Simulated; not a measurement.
# Energy of Ca$_{3}$PbO along a strain of the cell

System: Ca$_{3}$PbO (P4/mmm, 5 atoms in the cell).
Method: DFT PBE, scalar-relativistic, plane waves, PAW, no spin polarisation.

The 5 runs differ only in the geometry, by a strain of the cell at fixed fractional positions. Against run 3, the strain is εzz = η. The structure derives from an entry of the Crystallography Open Database.

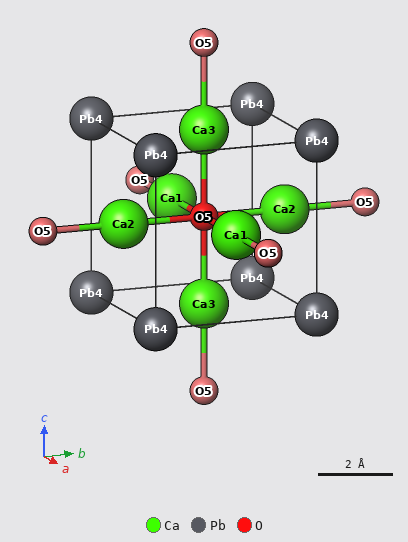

Figure 1. The structure of run 3 (ball-and-stick view of the cell of the calculation, seen slightly off an axis; neighbours outside the cell are drawn fainter; atoms are numbered from 1 in the order of the input).

## Input of run 3
```yaml
crystal:
  lattice:
    - [4.70159, 0.0, 0.0]
    - [0.0, 4.70159, 0.0]
    - [0.0, 0.0, 4.847]
  atoms:
    - { symbol: Ca, position: [0.0, 0.5, 0.5] }
    - { symbol: Ca, position: [0.5, 0.0, 0.5] }
    - { symbol: Ca, position: [0.5, 0.5, 0.0] }
    - { symbol: Pb, position: [0.0, 0.0, 0.0] }
    - { symbol: O, position: [0.5, 0.5, 0.5] }
basis:
  ecutwfc: 420
kpoints:
  mp_grid: { grid: [10, 10, 10] }
hamiltonian:
  xc: pbe
scf:
  occupations: { method: gaussian, width: 0.15 }
output:
  forces: true
  stress: true
  eigenvalues: true
```

Run 4 differs from it as follows:
```diff
-    - [0.0, 0.0, 4.847]
+    - [0.0, 0.0, 4.919705]
```

## Results, with one run withheld

```csv
run,strain parameter η (%),"free energy per atom, from the lowest run given (meV)",pressure (GPa)
1,−3.0000,24.15,7.02
2,−1.5000,12.34,5.84
3,0.0000,4.70,4.79
4,1.5000,?,?
5,3.0000,0.00,3.00
```

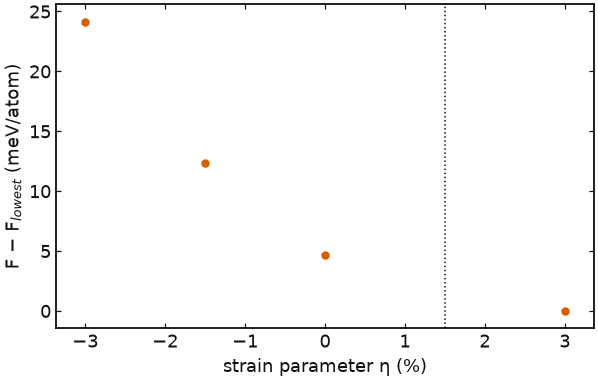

Figure 2. Free energy per atom of the runs given; the dotted line marks run 4.

What should run 4 give?

A quadratic polynomial in the coordinate, fitted to the 4 runs given, misses them by at most 0.14 meV per atom. With x = η + 0.3750, it reads F = 6.2163 − 4.6352 x + 0.82919 x² (meV per atom). At run 4 it gives 0.44 meV per atom, and the run itself gives 0.74. The fit has its minimum at η = 2.4200 %.

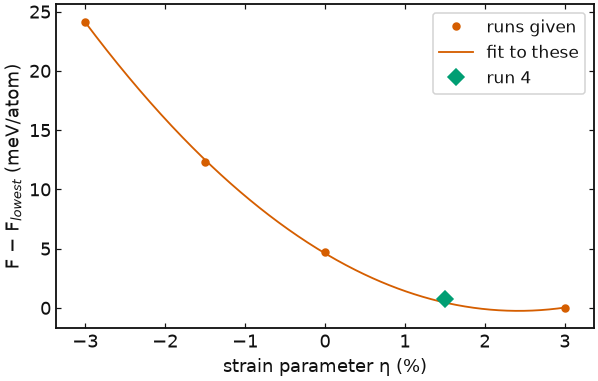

Figure 3. The fit and the withheld run.

## Output, shortened to warnings, some set-up lines, iterations and results (run 4)
```
Basis set: ecut = 420 eV, 2113 PW (Γ), exchange–correlation on 64×64×72 points (8 copies of the dense FFT grid, shifted against one another)
Symmetry: 16 space group operations
k-points: 126 of 1000
Initial density: superposition of atomic densities (neutral atoms: chi_scale 0, normalization atom), corrected by the library's trained network
[...]
SCF iter   1: F=—  HF=-17929.617615 eV  |F-HF|=—  |Δ(HF+E_count)|=         —  Δρ=1.59e-3  dr2=3.75e-3  ethr=1.77e-3  ⟨swp⟩=8.6  Hψ=18044  notcnv=0
SCF iter   2: F=—  HF=-17929.618630 eV  |F-HF|=—  |Δ(HF+E_count)|=   1.01e-3  Δρ=9.42e-4  dr2=1.40e-3  ethr=7.50e-6  ⟨swp⟩=3.3  Hψ=8825  notcnv=0  defer=6
SCF iter   3: F=—  HF=-17929.618566 eV  |F-HF|=—  |Δ(HF+E_count)|=   6.33e-5  Δρ=5.49e-4  dr2=5.93e-4  ethr=2.79e-6  ⟨swp⟩=2.0  Hψ=4239  notcnv=0  defer=6
SCF iter   4: F=—  HF=-17929.618488 eV  |F-HF|=—  |Δ(HF+E_count)|=   7.79e-5  Δρ=1.48e-4  dr2=4.26e-5  ethr=1.19e-6  ⟨swp⟩=2.0  Hψ=4463  notcnv=0  defer=6
SCF iter   5: F=—  HF=-17929.618156 eV  |F-HF|=—  |Δ(HF+E_count)|=   3.32e-4  Δρ=4.59e-5  dr2=5.42e-6  ethr=8.51e-8  ⟨swp⟩=2.0  Hψ=6433  notcnv=0  defer=6
SCF iter   6: F=—  HF=-17929.618155 eV  |F-HF|=—  |Δ(HF+E_count)|=   9.45e-7  Δρ=1.68e-5  dr2=8.59e-7  ethr=1.08e-8  ⟨swp⟩=2.0  Hψ=4557  notcnv=0  defer=6
SCF iter   7: F=-17929.618155 eV  HF=-17929.618155 eV  |F-HF|=1.11e-8  |Δ(HF+E_count)|=   1.78e-7  Δρ=4.48e-6  dr2=3.87e-8  ethr=2.00e-10  ⟨swp⟩=8.0  Hψ=19249  notcnv=0
SCF 1 converged in 7 iterations: F = -17929.618155 eV  dr2 = 3.87e-8
SCF converged after 7 iterations
Free energy (F): -17929.618155 eV
Harris-Foulkes:  -17929.618155 eV  (|F-HF|=1.11e-8)
Internal energy: -17929.616297 eV  (E = F + TS)
E sigma→0 (E₀):  -17929.617226 eV
Entropy (-TS):   -0.001858 eV (-0.372 meV/atom)
Fermi energy:    10.315356 eV
--- Per-component energies (eV) ---
  E_band       = -392.404473
  E_kinetic    = 1309.763470
  E_local      = -3383.022486  (includes V_loc(G=0)·N_el)
  E_nonlocal   = 588.349435
  E_hartree    = 1205.365089
  E_xc         = -709.747409
  E_vxc        = -745.430280  (∫ρ·V_xc dr)
  E_paw        = -13143.754329  (= ΣΔE_a)
  E_vpaw       = -572.799709  (= ΣTr[D̂ρ^β])
  E_aug_tail   = 0.002470  (compensation charges beyond the density's cutoff)
  E_ewald      = -3796.572537
  E_smearing   = -0.001858  (= −TS)
  E_closure    = 0.000000  (closes the sum)
  Σ components = -17929.618155   (vs F -17929.618155, Δ=0.00e0)
--- Forces (eV/Å), atoms counted from 1 ---
  atom   1  Ca     0.00000000    -0.00000000     0.00000000
  atom   2  Ca     0.00000000    -0.00000000     0.00000000
  atom   3  Ca     0.00000000     0.00000000     0.00000000
  atom   4  Pb    -0.00000000    -0.00000000     0.00000000
  atom   5  O      0.00000000    -0.00000000     0.00000000
  max |Σ_I F_I| component: 2.72e-29 eV/Å
--- Stress (GPa, compression-positive) ---
        5.200106       0.000000       0.000000
        0.000000       5.200106       0.000000
        0.000000       0.000000       1.134809
  P = ⅓ Tr σ = 3.8450 GPa (38.450 kbar)
```

Notes: Spin–orbit coupling is left out, which matters for Pb.

Cost: 5 timed runs behind this (PBE single point; inputs of 5 atoms) needed 3 to 7.9 s of wall time each (median 7.8 s), on one thread (processor not recorded). The program was a development build.
